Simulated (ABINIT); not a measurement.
## AlP (P6_3mc): G0W0 in ABINIT against the bands in the screening

Aim: move the bands in the screening of a G0W0 run on AlP (P6_3mc) over a wide range.

Method: LDA and many-body steps on it, plane waves, in ABINIT 10.8.3.

**1. Set-up**

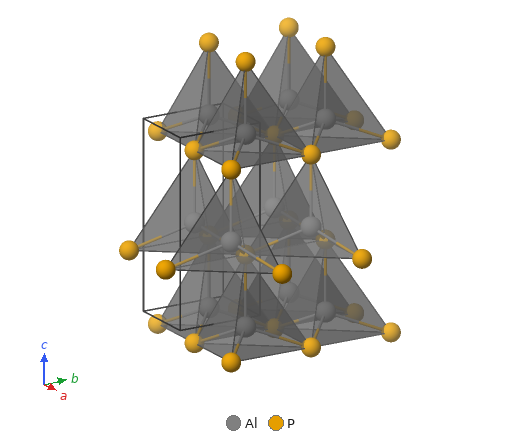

Start, viewed slightly off an axis; aluminium grey, phosphorus orange. 2×2×1 cells are drawn. Some periodic images of atoms are drawn too.

The cell and positions are those that the Materials Project relaxed with its own functionals (PBE, PBE+U or r2SCAN), kept fixed. This is not the form that AlP usually takes at ambient conditions.

**2. Screening, 3×3×2 mesh, 16 bands, screening to 106.1 eV**

This step: ABINIT 10.8.3; RPA screening on LDA, plane waves, norm-conserving pseudopotentials.

The RPA dielectric matrix is built and inverted for each q.

The input, run.abi:

```
acell 3*1.0 Angstrom
rprim 
  3.863482788917 0.000000000021 0.000000000000
  -1.931741394477 3.345874242275 0.000000000000
  0.000000000000 0.000000000000 6.341443150000
ntypat 2
znucl 13 15
natom 4
typat 1 1 2 2
xred 
  0.333333333333 0.666666666667 0.000069000000
  0.666666666667 0.333333333333 0.500069000000
  0.333333333333 0.666666666667 0.374931000000
  0.666666666667 0.333333333333 0.874931000000
pp_dirpath "pseudos"
pseudos "Al.upf, P.upf"
ecut 18
ngkpt 3 3 2
nshiftk 1
shiftk 0 0 0
kptopt 1
chksymbreak 0
istwfk *1
occopt 1
irdwfk 1
optdriver 3
nband 16
ecuteps 3.9
inclvkb 2
awtr 1
symchi 1
indata_prefix "in"
outdata_prefix "out"
tmpdata_prefix "tmp"
```

Started as:

```
> OMP_NUM_THREADS=1 mpirun -n 4 abinit run.abi > log
```

The log of the run:

```text
.Version 10.8.3 of ABINIT. v10.8.2 released Aug 2026.

 Symmetries : space group P6_3 m c (#186); Bravais hP (primitive hexag.)
[... echo of the input left out ...]
== DATASET  1 ==================================================================
-   mpi_nproc: 4, omp_nthreads: 1 (-1 if OMP is not activated)

--- !DatasetInfo
iteration_state: {dtset: 1, }
dimensions: {natom: 4, nkpt: 6, mband: 16, nsppol: 1, nspinor: 1, nspden: 1, mpw: 2040, }
cutoff_energies: {ecut:  18.0, pawecutdg:  -1.0, }
electrons: {nelect:   1.60000000E+01, charge:   0.00000000E+00, occopt:   1.00000000E+00, tsmear:   1.00000000E-02, }

 SCREENING: Calculation of the susceptibility and dielectric matrices

 Based on a program developped by R.W. Godby, V. Olevano, G. Onida, and L. Reining.
 Incorporated in ABINIT by V. Olevano, G.-M. Rignanese, and M. Torrent.
.Using double precision arithmetic ; gwpc =  8

[... cell and pseudopotentials left out ...]
--------------------------------------------------------------------------------

 ==== K-mesh for the wavefunctions ====
 Number of points in the irreducible wedge :     6
[... list of points left out ...]
 Together with 12 symmetry operations and time-reversal symmetry
 yields    18 points in the full Brillouin Zone.

 ==== Q-mesh for the screening function ====
 Number of points in the irreducible wedge :     6
[... list of points left out ...]
 Together with 12 symmetry operations and time-reversal symmetry
 yields    18 points in the full Brillouin Zone.

 setmesh: FFT mesh size selected  =    18x   18x   36
          total number of points  =        11664

 vcoul_init : cutoff-mode = AUXILIARY_FUNCTION
 q-points for optical limit:   1
     1)      0.000010    0.000020    0.000030

- screening: taking advantage of time-reversal symmetry
- Maximum band index for partially occupied states nbvw = 8
- Remaining bands to be divided among processors   nbcw = 8
- Number of bands treated by each node ~2

 Number of electrons calculated from density =   16.0000; Expected =   16.0000
 average of density, n =  0.028923
 r_s =    2.0209
 omega_plasma =   16.4051 [eV]

 calculating chi0 at frequencies [eV] :
  1    0.000000E+00    0.000000E+00
  2    0.000000E+00    1.640510E+01

--------------------------------------------------------------------------------
  q-point number  1        q = ( 0.000000, 0.000000, 0.000000) [r.l.u.]
--------------------------------------------------------------------------------
[... chi0 elements left out ...]
 For q-point:  0.000010 0.000020 0.000030
  dielectric constant =  11.7097
  dielectric constant without local fields =  13.4048

  Average fulfillment of the sum rule on Im[epsilon] for q-point    1 :     24.92  [%]
[... wings left out ...]
  q-point number  2        q = ( 0.333333, 0.000000, 0.000000) [r.l.u.]
--------------------------------------------------------------------------------
[... chi0 elements left out ...]
  Average fulfillment of the sum rule on Im[epsilon] for q-point    2 :     37.41  [%]

 [... 4 further q-points ...]
```

Wall time 2.2 s (4 MPI ranks of Arm Neoverse V2, shared host); peak memory 0.09 GiB.

Numbers from this step:

```yaml
eps_infinity_with_local_fields_on_this_mesh_along_the_program_s_q_direction: 11.71
the_same_without_local_fields: 13.40
plasma_frequency: 16.41 eV
plane_waves_in_the_screening_matrix: 197
```

Local fields lower ε∞ by 13 %. On a Γ-centred mesh this coarse the value itself is usually too large, while a short band sum pulls it down.

**3. 16 bands**

This step: G0W0 on LDA, plane waves, norm-conserving pseudopotentials.

Edit run.abi of step 2 so:

```diff
@@ -25,8 +25,17 @@
 irdwfk 1
-optdriver 3
-nband 16
+optdriver 4
+nband 55
+gwcalctyp 0
+ecutsigx 18
+symsigma 1
+nkptgw 2
+kptgw 
+  0.0000000000 0.0000000000 0.0000000000
+  0.3333333333 0.3333333333 0.0000000000
+bdgw 
+  7 10
+  6 11
 ecuteps 3.9
-inclvkb 2
-awtr 1
-symchi 1
+irdscr 1
+ppmodel 1
 indata_prefix "in"
```

The log of the run:

```text
.Version 10.8.3 of ABINIT. v10.8.2 released Aug 2026.

 Symmetries : space group P6_3 m c (#186); Bravais hP (primitive hexag.)
[... echo of the input left out ...]
== DATASET  1 ==================================================================
-   mpi_nproc: 4, omp_nthreads: 1 (-1 if OMP is not activated)

--- !DatasetInfo
iteration_state: {dtset: 1, }
dimensions: {natom: 4, nkpt: 6, mband: 55, nsppol: 1, nspinor: 1, nspden: 1, mpw: 2040, }
cutoff_energies: {ecut:  18.0, pawecutdg:  -1.0, }
electrons: {nelect:   1.60000000E+01, charge:   0.00000000E+00, occopt:   1.00000000E+00, tsmear:   1.00000000E-02, }

 SIGMA: Calculation of the GW corrections

 Based on a program developped by R.W. Godby, V. Olevano, G. Onida, and L. Reining.
 Incorporated in ABINIT by V. Olevano, G.-M. Rignanese, and M. Torrent.
.Using double precision arithmetic ; gwpc =  8

[... cell and pseudopotentials left out ...]
--------------------------------------------------------------------------------

 ==== K-mesh for the wavefunctions ====
 Number of points in the irreducible wedge :     6
[... list of points left out ...]
 Together with 12 symmetry operations and time-reversal symmetry
 yields    18 points in the full Brillouin Zone.

 ==== Q-mesh for screening function ====
 Number of points in the irreducible wedge :     6
[... list of points left out ...]
 Together with 12 symmetry operations and time-reversal symmetry
 yields    18 points in the full Brillouin Zone.

 vcoul_init : cutoff-mode = AUXILIARY_FUNCTION
 q-points for optical limit:   1
     1)      0.000010    0.000020    0.000030
 setmesh: FFT mesh size selected  =    27x   27x   48
          total number of points  =        34992

 Number of electrons calculated from density =   16.0000; Expected =   16.0000
 average of density, n =  0.028923
 r_s =    2.0209
 omega_plasma =   16.4051 [eV]

 === KS Band Gaps ===
  >>>> For spin  1
   Minimum direct gap =   2.2566 [eV], located at k-point      :   0.0000  0.0000  0.0000
   Fundamental gap    =   2.1020 [eV], Top of valence bands at :   0.0000  0.0000  0.0000
                                       Bottom of conduction at :   0.3333  0.3333  0.0000
 SIGMA fundamental parameters:
 PLASMON POLE MODEL  1
 number of plane-waves for SigmaX                 1985
 number of plane-waves for SigmaC and W            197
 number of plane-waves for wavefunctions          1985
 number of bands                                    55
 number of independent spin polarizations            1
 number of spinorial components                      1
 number of k-points in IBZ                           6
 number of q-points in IBZ                           6
 number of symmetry operations                      12
 number of k-points in BZ                           18
 number of q-points in BZ                           18
 number of frequencies for dSigma/dE                 9
 frequency step for dSigma/dE [eV]                0.25
 number of omega for Sigma on real axis              0
 max omega for Sigma on real axis  [eV]           0.00
 zcut for avoiding poles [eV]                     0.10

 EPSILON^-1 parameters (SCR file):
 dimension of the eps^-1 matrix on file            197
 dimension of the eps^-1 matrix used               197
 number of plane-waves for wavefunctions          1985
 number of bands                                    16
 number of q-points in IBZ                           6
 number of frequencies                               2
 number of real frequencies                          1
 number of imag frequencies                          1

 matrix elements of self-energy operator (all in [eV])

 Perturbative Calculation

--- !SelfEnergy_ee
iteration_state: {dtset: 1, }
kpoint     : [   0.000,    0.000,    0.000, ]
spin       : 1
KS_gap     :    2.257
QP_gap     :    3.391
Delta_QP_KS:    1.134
data: !SigmaeeData |
     Band     E0 <VxcDFT>   SigX SigC(E0)      Z dSigC/dE  Sig(E)    E-E0       E
        7   4.125 -11.863 -14.118   2.225   0.775  -0.291 -11.887  -0.024   4.102
        8   4.125 -11.863 -14.118   2.225   0.775  -0.291 -11.887  -0.024   4.102
        9   6.382  -9.607  -5.102  -3.104   0.793  -0.261  -8.496   1.110   7.492
       10   7.173 -10.176  -5.506  -3.289   0.788  -0.269  -9.088   1.088   8.261

--- !SelfEnergy_ee
iteration_state: {dtset: 1, }
kpoint     : [   0.333,    0.333,    0.000, ]
spin       : 1
KS_gap     :    4.560
QP_gap     :    5.637
Delta_QP_KS:    1.077
data: !SigmaeeData |
     Band     E0 <VxcDFT>   SigX SigC(E0)      Z dSigC/dE  Sig(E)    E-E0       E
        6   1.501 -10.566 -13.352   2.694   0.756  -0.323 -10.635  -0.070   1.431
        7   1.501 -10.566 -13.352   2.694   0.756  -0.323 -10.635  -0.070   1.431
        8   1.667 -10.640 -13.428   2.624   0.760  -0.315 -10.764  -0.125   1.543
        9   6.227  -8.291  -4.201  -2.905   0.803  -0.245  -7.339   0.952   7.179
       10  10.133 -10.702  -5.455  -3.695   0.761  -0.314  -9.521   1.181  11.314
       11  10.133 -10.702  -5.455  -3.695   0.761  -0.314  -9.521   1.181  11.314

== END DATASET(S) ==============================================================
================================================================================

 -outvars: echo values of variables after computation  --------
           etotal      0.0000000000E+00
            nband          55
             nkpt           6
          spgroup         186
 [... the other variables as echoed above ...]

 Calculation completed.
```

Elapsed: 3.5 s, on 4 MPI ranks; peak memory 0.38 GiB.

This step gave:

| Item | Value |
| --- | --- |
| G0W0 gap on the points computed | 3.077 eV |
| starting gap on the mesh | 2.102 eV |
| k of the valence top | 0, 0, 0 |
| k of the conduction bottom | 0.3333, 0.3333, 0 |
| Z at the valence top | 0.775 |
| Z at the conduction bottom | 0.803 |
| least direct G0W0 gap on the computed points | 3.390 eV |

**4. Screening, 3×3×2 mesh, 18 bands, screening to 106.1 eV**

This step: RPA screening on LDA, plane waves, norm-conserving pseudopotentials.

Edit run.abi of step 3 so:

```diff
@@ -25,17 +25,8 @@
 irdwfk 1
-optdriver 4
-nband 55
-gwcalctyp 0
-ecutsigx 18
-symsigma 1
-nkptgw 2
-kptgw 
-  0.0000000000 0.0000000000 0.0000000000
-  0.3333333333 0.3333333333 0.0000000000
-bdgw 
-  7 10
-  6 11
+optdriver 3
+nband 18
 ecuteps 3.9
-irdscr 1
-ppmodel 1
+inclvkb 2
+awtr 1
+symchi 1
 indata_prefix "in"
```

The log of the run:

```text
.Version 10.8.3 of ABINIT. v10.8.2 released Aug 2026.

 Symmetries : space group P6_3 m c (#186); Bravais hP (primitive hexag.)
[... echo of the input left out ...]
== DATASET  1 ==================================================================
-   mpi_nproc: 4, omp_nthreads: 1 (-1 if OMP is not activated)

--- !DatasetInfo
iteration_state: {dtset: 1, }
dimensions: {natom: 4, nkpt: 6, mband: 18, nsppol: 1, nspinor: 1, nspden: 1, mpw: 2040, }
cutoff_energies: {ecut:  18.0, pawecutdg:  -1.0, }
electrons: {nelect:   1.60000000E+01, charge:   0.00000000E+00, occopt:   1.00000000E+00, tsmear:   1.00000000E-02, }

 SCREENING: Calculation of the susceptibility and dielectric matrices

 Based on a program developped by R.W. Godby, V. Olevano, G. Onida, and L. Reining.
 Incorporated in ABINIT by V. Olevano, G.-M. Rignanese, and M. Torrent.
.Using double precision arithmetic ; gwpc =  8

[... cell and pseudopotentials left out ...]
--------------------------------------------------------------------------------

 ==== K-mesh for the wavefunctions ====
 Number of points in the irreducible wedge :     6
[... list of points left out ...]
 Together with 12 symmetry operations and time-reversal symmetry
 yields    18 points in the full Brillouin Zone.

 ==== Q-mesh for the screening function ====
 Number of points in the irreducible wedge :     6
[... list of points left out ...]
 Together with 12 symmetry operations and time-reversal symmetry
 yields    18 points in the full Brillouin Zone.

 setmesh: FFT mesh size selected  =    18x   18x   36
          total number of points  =        11664

 vcoul_init : cutoff-mode = AUXILIARY_FUNCTION
 q-points for optical limit:   1
     1)      0.000010    0.000020    0.000030

- screening: taking advantage of time-reversal symmetry
- Maximum band index for partially occupied states nbvw = 8
- Remaining bands to be divided among processors   nbcw = 10
- Number of bands treated by each node ~2

 Number of electrons calculated from density =   16.0000; Expected =   16.0000
 average of density, n =  0.028923
 r_s =    2.0209
 omega_plasma =   16.4051 [eV]

 calculating chi0 at frequencies [eV] :
  1    0.000000E+00    0.000000E+00
  2    0.000000E+00    1.640510E+01

--------------------------------------------------------------------------------
  q-point number  1        q = ( 0.000000, 0.000000, 0.000000) [r.l.u.]
--------------------------------------------------------------------------------
[... chi0 elements left out ...]
 For q-point:  0.000010 0.000020 0.000030
  dielectric constant =  11.7339
  dielectric constant without local fields =  13.4864

  Average fulfillment of the sum rule on Im[epsilon] for q-point    1 :     29.25  [%]
[... wings left out ...]
  q-point number  2        q = ( 0.333333, 0.000000, 0.000000) [r.l.u.]
--------------------------------------------------------------------------------
[... chi0 elements left out ...]
  Average fulfillment of the sum rule on Im[epsilon] for q-point    2 :     43.85  [%]

 [... 4 further q-points ...]
```

It took 2.3 s on 4 MPI ranks; peak memory 0.09 GiB; 8.9 s of CPU time.

This step gave:

- ε∞ with local fields, on this mesh, along the program's q direction: 11.73
- the same without local fields: 13.49
- plasma frequency: 16.41 eV
- plane waves in the screening matrix: 197

**5. 18 bands**

The self-energy is evaluated for the states that the input lists, and the levels follow from it, in one-shot runs by the linearised quasiparticle equation.

This step: G0W0 on LDA, plane waves, norm-conserving pseudopotentials.

Edit run.abi of step 4 so:

```diff
@@ -25,8 +25,17 @@
 irdwfk 1
-optdriver 3
-nband 18
+optdriver 4
+nband 55
+gwcalctyp 0
+ecutsigx 18
+symsigma 1
+nkptgw 2
+kptgw 
+  0.0000000000 0.0000000000 0.0000000000
+  0.3333333333 0.3333333333 0.0000000000
+bdgw 
+  7 10
+  6 11
 ecuteps 3.9
-inclvkb 2
-awtr 1
-symchi 1
+irdscr 1
+ppmodel 1
 indata_prefix "in"
```

The log of the run:

```text
.Version 10.8.3 of ABINIT. v10.8.2 released Aug 2026.

 Symmetries : space group P6_3 m c (#186); Bravais hP (primitive hexag.)
[... echo of the input left out ...]
== DATASET  1 ==================================================================
-   mpi_nproc: 4, omp_nthreads: 1 (-1 if OMP is not activated)

--- !DatasetInfo
iteration_state: {dtset: 1, }
dimensions: {natom: 4, nkpt: 6, mband: 55, nsppol: 1, nspinor: 1, nspden: 1, mpw: 2040, }
cutoff_energies: {ecut:  18.0, pawecutdg:  -1.0, }
electrons: {nelect:   1.60000000E+01, charge:   0.00000000E+00, occopt:   1.00000000E+00, tsmear:   1.00000000E-02, }

 SIGMA: Calculation of the GW corrections

 Based on a program developped by R.W. Godby, V. Olevano, G. Onida, and L. Reining.
 Incorporated in ABINIT by V. Olevano, G.-M. Rignanese, and M. Torrent.
.Using double precision arithmetic ; gwpc =  8

[... cell and pseudopotentials left out ...]
--------------------------------------------------------------------------------

 ==== K-mesh for the wavefunctions ====
 Number of points in the irreducible wedge :     6
[... list of points left out ...]
 Together with 12 symmetry operations and time-reversal symmetry
 yields    18 points in the full Brillouin Zone.

 ==== Q-mesh for screening function ====
 Number of points in the irreducible wedge :     6
[... list of points left out ...]
 Together with 12 symmetry operations and time-reversal symmetry
 yields    18 points in the full Brillouin Zone.

 vcoul_init : cutoff-mode = AUXILIARY_FUNCTION
 q-points for optical limit:   1
     1)      0.000010    0.000020    0.000030
 setmesh: FFT mesh size selected  =    27x   27x   48
          total number of points  =        34992

 Number of electrons calculated from density =   16.0000; Expected =   16.0000
[...]
number of omega for Sigma on real axis              0
 max omega for Sigma on real axis  [eV]           0.00
 zcut for avoiding poles [eV]                     0.10

 EPSILON^-1 parameters (SCR file):
 dimension of the eps^-1 matrix on file            197
 dimension of the eps^-1 matrix used               197
 number of plane-waves for wavefunctions          1985
 number of bands                                    18
 number of q-points in IBZ                           6
 number of frequencies                               2
 number of real frequencies                          1
 number of imag frequencies                          1

 matrix elements of self-energy operator (all in [eV])

 Perturbative Calculation

--- !SelfEnergy_ee
iteration_state: {dtset: 1, }
kpoint     : [   0.000,    0.000,    0.000, ]
spin       : 1
KS_gap     :    2.257
QP_gap     :    3.321
Delta_QP_KS:    1.064
data: !SigmaeeData |
     Band     E0 <VxcDFT>   SigX SigC(E0)      Z dSigC/dE  Sig(E)    E-E0       E
        7   4.125 -11.863 -14.118   2.220   0.773  -0.293 -11.890  -0.027   4.098
        8   4.125 -11.863 -14.118   2.220   0.773  -0.293 -11.890  -0.027   4.098
        9   6.382  -9.607  -5.102  -3.196   0.792  -0.263  -8.570   1.037   7.418
[...]
--- !SelfEnergy_ee
iteration_state: {dtset: 1, }
kpoint     : [   0.333,    0.333,    0.000, ]
spin       : 1
KS_gap     :    4.560
QP_gap     :    5.561
Delta_QP_KS:    1.002
data: !SigmaeeData |
     Band     E0 <VxcDFT>   SigX SigC(E0)      Z dSigC/dE  Sig(E)    E-E0       E
[...]
10  10.133 -10.702  -5.455  -3.802   0.762  -0.312  -9.601   1.101  11.234
       11  10.133 -10.702  -5.455  -3.802   0.762  -0.312  -9.601   1.101  11.234

== END DATASET(S) ==============================================================
================================================================================

 -outvars: echo values of variables after computation  --------
           etotal      0.0000000000E+00
            nband          55
             nkpt           6
          spgroup         186
 [... the other variables as echoed above ...]

 Calculation completed.
```

Wall time 3.4 s (4 MPI ranks); peak memory 0.38 GiB; 13 s of CPU time.

Numbers from this step:

- G0W0 gap on the points computed: 3.008 eV
- starting gap on the mesh: 2.102 eV
- k of the valence top: 0, 0, 0
- k of the conduction bottom: 0.3333, 0.3333, 0
- Z at the valence top: 0.773
- Z at the conduction bottom: 0.803
- least direct G0W0 gap on the computed points: 3.320 eV

The gap on the mesh goes from 2.10 eV to 3.01 eV, a correction of +0.91 eV.

(Part 1 of 2 ends here.)

[Paths, hosts, dates, memory and timing lines, banners, echoed tables and standing remarks are left out of the program output.]

[Logs are printed without paths, hosts, clocks, repeated set-up lines and the standing remarks that a program may print on its own settings, such as how far it seeks lower states.]

[Runs of the session that timed out or met a known fault of the program may be left out.]

[Hosts, paths, dates, database ids (printed as entryN), source tags and the programs' standing remarks are cut or masked in the printed files.]

[G0W0 gaps are taken among the corrected bands and points alone; a level outside them can change the order at an edge.]

[Where the unnamed code stands beside ABINIT at settings called matched, ABINIT's density can come from a denser mesh and the files from another edition; pairs whose starting gaps differed by over 0.03 eV were left out, so agreement reads better than it is.]
